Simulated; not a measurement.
**CaGdAlO₄: geometry relaxation (part 1 of 3)**

The run: geometry relaxation of CaGdAlO₄ (21 atoms in the cell). Method and program: DFT PBE+U, scalar-relativistic, plane waves, PAW, Ueff = 6 eV on Gd f, spin-polarised.

The structure derives from a Materials Project entry. It belongs to a series of runs on one base structure; here: the perfect supercell shaken and relaxed. Figures and captions count atoms from 1; the log counts them from 0 in places.

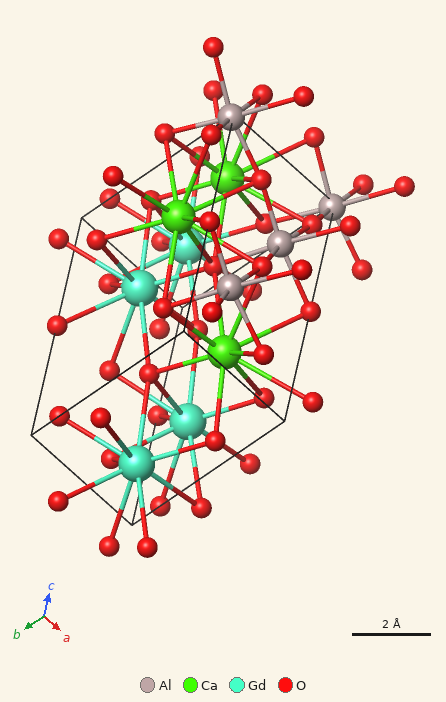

Figure 1. The input geometry (ball-and-stick view of the cell of the calculation, set on other vectors, seen at an oblique angle; bonded neighbours outside the cell are drawn too). An atom can appear more than once, as a periodic image.

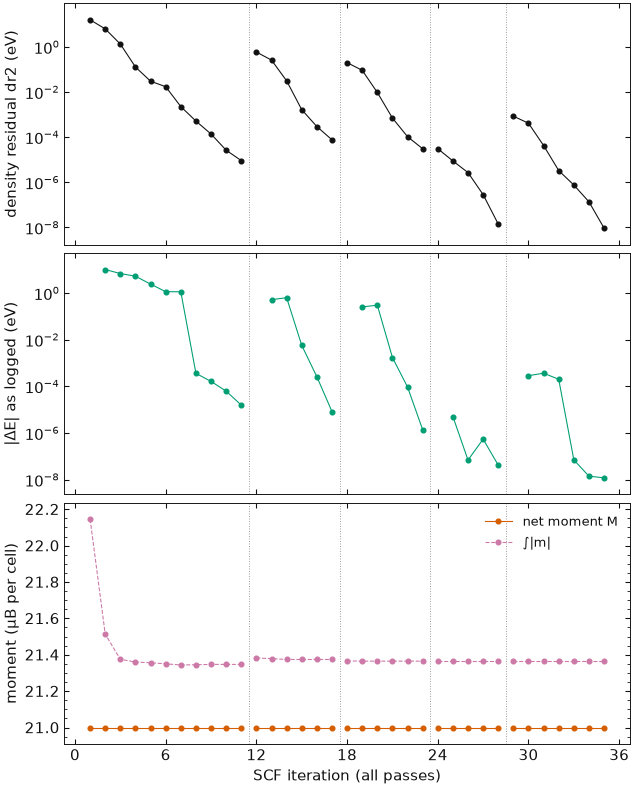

Figure 2. Convergence of the self-consistent field: density residual dr2, size of the energy change and magnetic moment against the SCF iteration. The dotted lines part the SCF passes of the relaxation: geometry steps, rejected trials and re-solves on a re-selected basis. The 5 passes take 5 to 11 iterations each, 35 in all. The net moment stays at 21.0 μB per cell.

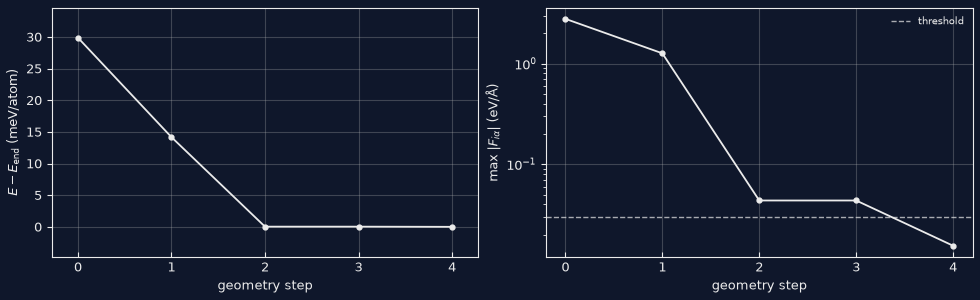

Figure 3. Progress of the relaxation, step by step (the first geometry is step 0 here and step 1 in the log).

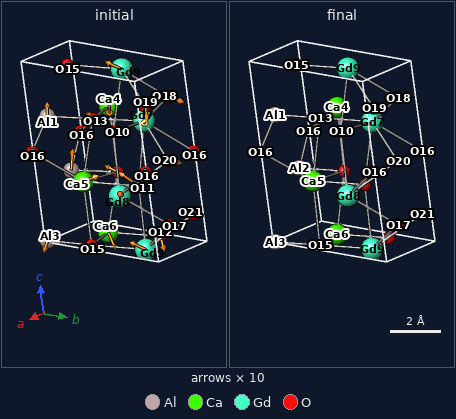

Figure 4. Before (left) and after (right) the relaxation, at one scale (ball-and-stick view of the cell of the calculation, seen slightly off an axis). The orange arrows give the displacements, magnified 10 times. Over 4 geometry steps the energy falls by 29.9 meV per atom. Largest force component: 2.8 eV/Å at the start, 0.015 eV/Å at the end. The atom that moves furthest is O11 (0.10 Å). Largest moves by element: O 0.10 Å, Al 0.10 Å, Ca 0.09 Å, Gd 0.08 Å. The cell doesn't change. Among the contacts that change: Ca5–O11 2.418 → 2.256 Å, Gd9–O18 2.341 → 2.472 Å, Gd9–O19 2.351 → 2.472 Å, Ca6–O13 2.733 → 2.627 Å. Among the angles that change: Ca5–O14–Ca5 161.0° → 167.1°, O18–Al1–O19 84.5° → 89.7°, Al1–O18–Al3 166.6° → 171.6°. The space group (tolerance 0.01 Å) goes from P1 (No. 1) to I4mm (No. 107). (Atoms are counted from 1 in the order of the input.)

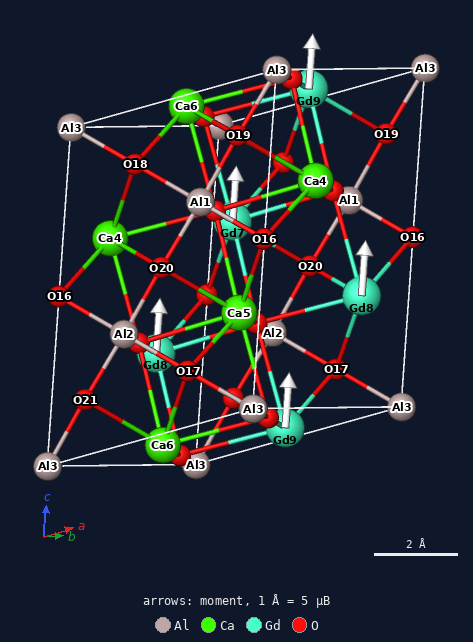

Figure 5. Magnetic moments of the sites as white arrows (ball-and-stick view of the cell of the calculation, seen at an oblique angle; atoms are numbered from 1 in the order of the input); small moments hardly show. The run is collinear, so the axis drawn is arbitrary. Site moments: all 3 Gd atoms (6.85 μB). They are counted near the atoms and needn't add up to the moment of the cell.

These pictures come from the run below.

Input
```yaml
crystal:
  lattice:
    - [-3.691849342, -3.691849342, 0.0]
    - [-1.845924671, -1.845924671, 5.9999181156]
    - [-7.3836986839, 3.691849342, 0.0]
  atoms:
    - { symbol: Al, position: [0.6657999887, 0.0166978962, 0.6591213514] }
    - { symbol: Al, position: [0.3372015212, 0.0167139257, 0.3225604496] }
    - { symbol: Al, position: [0.9825338436, 0.0171434138, 0.0070579935] }
    - { symbol: Ca, position: [0.0247243413, 0.2922973471, 0.673868744] }
    - { symbol: Ca, position: [0.6935055878, 0.2759629247, 0.3294808294] }
    - { symbol: Ca, position: [0.3511008608, 0.2826031027, 0.0097768035] }
    - { symbol: Gd, position: [0.3121256919, 0.7205439768, 0.6702250741], spin: 7.54 }
    - { symbol: Gd, position: [0.9720824849, 0.7156284099, 0.3305063495], spin: 7.54 }
    - { symbol: Gd, position: [0.6324546285, 0.7302966531, 0.996017858], spin: 7.54 }
    - { symbol: O, position: [0.8247167927, 0.6698081712, 0.6665822219] }
    - { symbol: O, position: [0.4918160238, 0.6788760074, 0.3261317278] }
    - { symbol: O, position: [0.1599610167, 0.6605612986, 1.0082935005] }
    - { symbol: O, position: [0.5010036393, 0.346221778, 0.6642995331] }
    - { symbol: O, position: [0.159823443, 0.3487304018, 0.3305580905] }
    - { symbol: O, position: [0.8354000691, 0.3391339361, 0.0009873721] }
    - { symbol: O, position: [0.0071679012, 0.9941412539, 0.4989487497] }
    - { symbol: O, position: [0.6659622116, 0.9928657337, 0.1661640919] }
    - { symbol: O, position: [0.340194198, 0.9797192022, 0.8360043275] }
    - { symbol: O, position: [0.8266593343, 0.9887243522, 0.8410300866] }
    - { symbol: O, position: [0.5126139761, 0.9834908061, 0.5022556254] }
    - { symbol: O, position: [0.1707862598, 0.9886492942, 0.1685259003] }
basis:
  ecutwfc: 420
  xc_grid: 2
kpoints:
  mp_grid: { grid: [2, 2, 2], shift: [0.0, 0.0, 0.0] }
hamiltonian:
  xc: pbe
  hubbard: { sites: [{ species: Gd, l: f, u_eff: 6.0 }] }
scf:
  occupations: { method: gaussian, width: 0.02 }
  lower_state_search: "off"
output:
  forces: true
  stress: false
  eigenvalues: true
  populations: true
  hubbard: { sites: [{ species: Gd, l: f }] }
magnetization:
  spin_polarized: true
relax:
  adjacent_minimum: "off"
  f_tol: 0.03
  max_steps: 25
```

Launched with:
```bash
dft run input.yaml --threads 8 --pin off --max-ram 14336MiB --backend cpu --events-out ev --progress --plain --runs-dir out
```

What the program printed
```
Al: projections on atomic orbitals take those of the free atom [Ne] 3s2 3p1, of charge +0.00 (hamiltonian.pseudopotentials.projection_atoms); the dataset's partial waves leave at most 3.3e-8 of an orbital's norm unspanned inside its sphere
Ca: projections on atomic orbitals take those of the free atom [Ne] 3s2 3p6 4s2, of charge +0.00 (hamiltonian.pseudopotentials.projection_atoms); the dataset's partial waves leave at most 2.9e-7 of an orbital's norm unspanned inside its sphere
Gd: projections on atomic orbitals take those of the free atom [Kr 4d10] 4f7 5s2 5p6 5d1 6s2, of charge +0.00 (hamiltonian.pseudopotentials.projection_atoms); the dataset's partial waves leave at most 2.5e-4 of an orbital's norm unspanned inside its sphere
O: projections on atomic orbitals take those of the free atom [He] 2s2 2p4, of charge +0.00 (hamiltonian.pseudopotentials.projection_atoms); the dataset's partial waves leave at most 1.9e-8 of an orbital's norm unspanned inside its sphere
Engine: dft, aarch64-unknown-linux-gnu
Pseudopotentials: kind: paw
Pseudopotential: Al, paw, valence charge 3, recommended cutoff 420 eV (normal), Al.paw
Pseudopotential: Ca, paw, valence charge 10, recommended cutoff 420 eV (normal), Ca.paw
Pseudopotential: Gd, paw, valence charge 18, recommended cutoff 420 eV (normal), Gd.paw
Pseudopotential: O, paw, valence charge 6, recommended cutoff 420 eV (normal), O.paw
Functional definition: PBE
  parameter kappa = 0.804
  parameter beta = 0.06672455060314922
  exchange = pbe_x(kappa = kappa, mu = beta*pi^2/3)
  correlation = pbe_c(beta = beta)
Crystal: 21 atoms, lattice volume = 245.332 Å³
Basis set: ecut = 420 eV, 4799 PW (Γ), exchange–correlation on 72×90×120 points (8 copies of the dense FFT grid, shifted against one another)
Bands: 115, of which v1, the nominal top of the filled ones, is band 83 counted from 1 (82 counted from 0)
Symmetry: 1 space group operations
Space group: P1 (ITA 1), of the structure as read, at distance tolerance 6.3e-5 Å
Magnetic group: BNS 1.1 (UNI 1), of the structure as read, at distance tolerance 6.3e-5 Å
k-points: 8
Non-local potential: Al, projectors of the file, l = 0: 2, l = 1: 2, l = 2: 1
Non-local potential: Ca, projectors of the file, l = 0: 3, l = 1: 2, l = 2: 2
Non-local potential: Gd, projectors of the file, l = 0: 3, l = 1: 2, l = 2: 2, l = 3: 3
Non-local potential: O, projectors of the file, l = 0: 2, l = 1: 2, l = 2: 1
PAW form: soft (Blöchl's): semilocal exchange-correlation on the pseudo side does not see the compensation charge
PAW one-centre angular grid: Al, 110 points (default); XC on 64 Gauss nodes
PAW one-centre angular grid: Ca, 110 points (default); XC on 64 Gauss nodes
PAW one-centre angular grid: Gd, 590 points (default); XC on 64 Gauss nodes
PAW one-centre angular grid: O, 110 points (default); XC on 64 Gauss nodes
Initial density: superposition of atomic densities (chi_scale 0.1, normalization cell, long waves kept (reshape's long-wave potential 0.14 eV rms))
Starting moments: Σ|m| = 22.62 μB on 3 of 21 sites
Initial wavefunctions: pseudopotential atomic-orbital guess
Functional: x = pbe(κ = 0.804, μ = 0.2195149727645171), c = pbe(β = 0.06672455060314922)
SCF iter   1: F=—  HF=-41897.588675 eV  |F-HF|=—  |Δ(HF+E_count)|=         —  Δρ=1.64e-1 (↑1.64e-1 ↓1.59e-1)  dr2=1.58e1  dr2_m=5.58e1  M=21.000 μB ∫|m|=22.145 μB  β_m=1.00  ethr=3.10e-3  ⟨swp⟩=8.8  Hψ=8629  notcnv=0  defer=22
preconditioner: auto → Resta (q_TF=auto, 2.554 Å⁻¹)  ε∞=5.4  [insulator: Δε(μ)=1.466 eV  Ē_g=13.950 eV  σ=0.020 eV  W_gap=1.00  n_scr=68 (ndim 8)  ℏωp=29.3 eV  f_vac=0.000  D(μ)=0.00/eV (n_scr^D=0)  ε∞_Penn≈5.4]
spin=Collinear: Resta preconditioning applied to the charge; magnetization (m = ρ↑ − ρ↓) channel mixes plain (no charge-response kernel on spin).
SCF iter   2: F=—  HF=-41887.347818 eV  |F-HF|=—  |Δ(HF+E_count)|=    1.02e1  Δρ=2.87e-2 (↑2.87e-2 ↓2.72e-2)  dr2=6.27e0  dr2_m=6.62e-1  M=21.000 μB ∫|m|=21.513 μB  β_m=1.00  ethr=3.10e-3  ⟨swp⟩=3.0  Hψ=4439  notcnv=0  defer=284
SCF iter   3: F=—  HF=-41894.196077 eV  |F-HF|=—  |Δ(HF+E_count)|=    6.85e0  Δρ=1.14e-2 (↑1.14e-2 ↓9.47e-3)  dr2=1.33e0  dr2_m=1.56e-2  M=21.000 μB ∫|m|=21.375 μB  β_m=1.00  ethr=3.10e-3  ⟨swp⟩=3.1  Hψ=3406  notcnv=0  defer=282
SCF iter   4: F=—  HF=-41899.473227 eV  |F-HF|=—  |Δ(HF+E_count)|=    5.28e0  Δρ=5.05e-3 (↑5.05e-3 ↓4.58e-3)  dr2=1.28e-1  dr2_m=2.55e-3  M=21.000 μB ∫|m|=21.360 μB  β_m=0.30  ethr=8.05e-4  ⟨swp⟩=3.5  Hψ=3959  notcnv=0  defer=280
SCF iter   5: F=—  HF=-41901.879209 eV  |F-HF|=—  |Δ(HF+E_count)|=    2.41e0  Δρ=2.90e-3 (↑2.90e-3 ↓2.52e-3)  dr2=3.01e-2  dr2_m=4.57e-3  M=21.000 μB ∫|m|=21.356 μB  β_m=0.30  ethr=7.77e-5  ⟨swp⟩=3.4  Hψ=3419  notcnv=0  defer=280
Mixer restart at iter 5: flushing history
spin-set hold released at iteration 5 (site moments contracting): the magnetisation degrees of freedom join the quasi-Newton model from the next iteration; the mixer history was flushed
SCF iter   6: F=—  HF=-41903.030205 eV  |F-HF|=—  |Δ(HF+E_count)|=    1.15e0  Δρ=2.37e-3 (↑2.37e-3 ↓2.13e-3)  dr2=1.72e-2  dr2_m=5.17e-3  M=21.000 μB ∫|m|=21.350 μB  β_m=0.65  ethr=1.82e-5  ⟨swp⟩=2.8  Hψ=3385  notcnv=0  defer=280
SCF iter   7: F=—  HF=-41904.161258 eV  |F-HF|=—  |Δ(HF+E_count)|=    1.13e0  Δρ=1.26e-3 (↑1.26e-3 ↓6.55e-4)  dr2=2.26e-3  dr2_m=1.60e-3  M=21.000 μB ∫|m|=21.344 μB  β_m=0.69  ethr=1.04e-5  ⟨swp⟩=4.4  Hψ=3970  notcnv=0  defer=278
SCF iter   8: F=—  HF=-41904.161619 eV  |F-HF|=—  |Δ(HF+E_count)|=   3.61e-4  Δρ=3.35e-4 (↑2.96e-4 ↓3.35e-4)  dr2=5.17e-4  dr2_m=1.18e-4  M=21.000 μB ∫|m|=21.345 μB  β_m=0.73  ethr=1.37e-6  ⟨swp⟩=2.8  Hψ=3407  notcnv=0  defer=275
SCF iter   9: F=—  HF=-41904.161782 eV  |F-HF|=—  |Δ(HF+E_count)|=   1.63e-4  Δρ=1.89e-4 (↑1.89e-4 ↓1.36e-4)  dr2=1.38e-4  dr2_m=2.32e-5  M=21.000 μB ∫|m|=21.347 μB  β_m=0.76  ethr=3.13e-7  ⟨swp⟩=2.2  Hψ=3265  notcnv=0  defer=275
SCF iter  10: F=—  HF=-41904.161844 eV  |F-HF|=—  |Δ(HF+E_count)|=   6.24e-5  Δρ=7.68e-5 (↑7.68e-5 ↓5.04e-5)  dr2=2.64e-5  dr2_m=3.53e-6  M=21.000 μB ∫|m|=21.347 μB  β_m=0.82  ethr=8.34e-8  ⟨swp⟩=2.0  Hψ=2452  notcnv=0  defer=275
SCF iter  11: F=-41904.161859 eV  HF=-41904.161860 eV  |F-HF|=1.05e-6  |Δ(HF+E_count)|=   1.57e-5  Δρ=3.23e-5 (↑3.17e-5 ↓3.23e-5)  dr2=9.15e-6  dr2_m=2.60e-8  M=21.000 μB ∫|m|=21.347 μB  ethr=1.36e-8  ⟨swp⟩=13.4  Hψ=10612  notcnv=0
SCF 1 converged in 11 iterations: F = -41904.161859 eV  dr2 = 9.15e-6
  greatest PAW one-centre occupation: 0.999 electrons in one spin orbital (limit 2), on the Gd atom at site 8 (counted from 0), in its partial waves of l = 0
relax step   1: F+E_penalty+E_count = -41904.16185885 eV  Δ(F+E_penalty+E_count) = +0.000e0 eV  max|allowed force component| = 2.790e0 eV/Å  Δτ_max = 0.0000 Å  (11 SCF iters, dr2 threshold 2.25e-5 eV, accepted)
Initial density: handed on by an earlier stage of this run
Starting moments: Σ|m| = 22.62 μB on 3 of 21 sites; this step starts from the density that it was given
Initial wavefunctions: those handed on with the density
iter 1 solved again at ethr=3.56e-4 eV; its pass at ethr=3.10e-3 eV (dr2=5.87e-1 eV) is discarded
SCF iter   1: F=—  HF=-41903.344170 eV  |F-HF|=—  |Δ(HF+E_count)|=         —  Δρ=4.35e-2 (↑3.78e-2 ↓4.35e-2)  dr2=5.90e-1  dr2_m=3.59e0  M=21.000 μB ∫|m|=21.382 μB  β_m=0.30  ethr=3.56e-4  ⟨swp⟩=1.4  Hψ=8020  notcnv=0  defer=250
preconditioner: auto → Resta (q_TF=auto, 2.554 Å⁻¹)  ε∞=4.7  [insulator: Δε(μ)=2.691 eV  Ē_g=15.251 eV  σ=0.020 eV  W_gap=1.00  n_scr=68 (ndim 8)  ℏωp=29.3 eV  f_vac=0.000  D(μ)=0.00/eV (n_scr^D=0)  ε∞_Penn≈4.7]
spin=Collinear: Resta preconditioning applied to the charge; magnetization (m = ρ↑ − ρ↓) channel mixes plain (no charge-response kernel on spin).
SCF iter   2: F=—  HF=-41903.863979 eV  |F-HF|=—  |Δ(HF+E_count)|=   5.20e-1  Δρ=3.13e-2 (↑2.72e-2 ↓3.13e-2)  dr2=2.60e-1  dr2_m=1.88e0  M=21.000 μB ∫|m|=21.379 μB  β_m=0.65  ethr=3.56e-4  ⟨swp⟩=2.4  Hψ=3184  notcnv=0  defer=250
SCF iter   3: F=—  HF=-41904.497763 eV  |F-HF|=—  |Δ(HF+E_count)|=   6.34e-1  Δρ=2.15e-3 (↑2.15e-3 ↓2.12e-3)  dr2=3.13e-2  dr2_m=1.78e-3  M=21.000 μB ∫|m|=21.374 μB  β_m=0.60  ethr=1.58e-4  ⟨swp⟩=3.0  Hψ=3401  notcnv=0  defer=255
SCF iter   4: F=—  HF=-41904.492040 eV  |F-HF|=—  |Δ(HF+E_count)|=   5.72e-3  Δρ=5.71e-4 (↑4.83e-4 ↓5.71e-4)  dr2=1.65e-3  dr2_m=1.10e-4  M=21.000 μB ∫|m|=21.374 μB  β_m=0.69  ethr=1.90e-5  ⟨swp⟩=2.2  Hψ=2963  notcnv=0  defer=258
SCF iter   5: F=—  HF=-41904.491782 eV  |F-HF|=—  |Δ(HF+E_count)|=   2.58e-4  Δρ=1.99e-4 (↑1.76e-4 ↓1.99e-4)  dr2=2.96e-4  dr2_m=7.83e-6  M=21.000 μB ∫|m|=21.374 μB  β_m=0.74  ethr=9.99e-7  ⟨swp⟩=2.0  Hψ=2678  notcnv=0  defer=258
SCF iter   6: F=-41904.491731 eV  HF=-41904.491774 eV  |F-HF|=4.32e-5  |Δ(HF+E_count)|=   8.31e-6  Δρ=9.73e-5 (↑9.73e-5 ↓9.02e-5)  dr2=7.63e-5  dr2_m=6.00e-7  M=21.000 μB ∫|m|=21.374 μB  ethr=6.06e-8  ⟨swp⟩=11.0  Hψ=9970  notcnv=0
SCF 2 converged in 6 iterations: F = -41904.491731 eV  dr2 = 7.63e-5
relax step   2: F+E_penalty+E_count = -41904.49173080 eV  Δ(F+E_penalty+E_count) = -3.299e-1 eV  max|allowed force component| = 1.267e0 eV/Å  Δτ_max = 0.1649 Å  (6 SCF iters, dr2 threshold 1.00e-4 eV, accepted)
```

The PBE+U relaxation behind this (21 atoms in its input) needed 25 s on 8 threads of Arm Neoverse V1, with a peak memory of 1.5 GiB. The host was shared, so the time is rough. The program was a development build.
